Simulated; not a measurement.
# Be₃N₂: crystal structure

Be₃N₂, monoclinic, space group C2 (No. 5), with a = 4.691 Å, b = 2.975 Å, c = 4.681 Å and β = 96.4°. The picture shows the structure after relaxing cell and atoms with PBEsol.

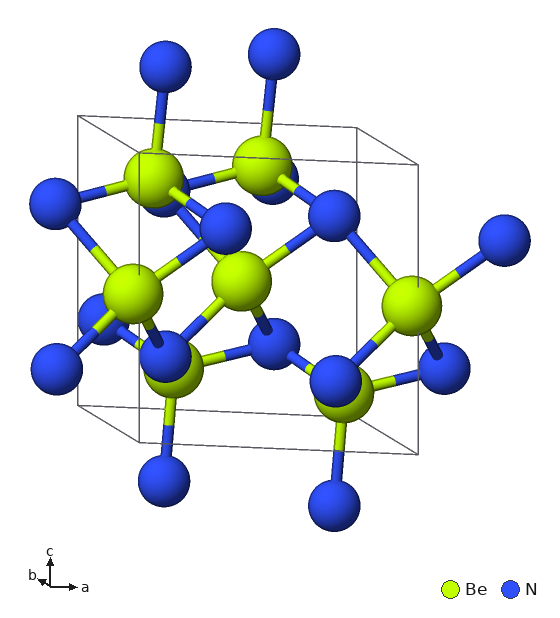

The frame is the conventional cell. Atoms beyond the cell are drawn where they complete the neighbours of those inside.

Of the 6 Be atoms in the cell, 2 have four N neighbours, two at 1.80 Å and two at 1.93 Å. The other 4 have four N neighbours, two at 1.68–1.69 Å and two at 1.77–1.81 Å, at the corners of a distorted tetrahedron. Each N is bound to six Be. The bonds link all atoms into one three-dimensional net.

With 2 formula units in a cell of 64.9 Å³ the density is 2.82 g/cm³. The run says nothing on whether this crystal structure is the stable one.
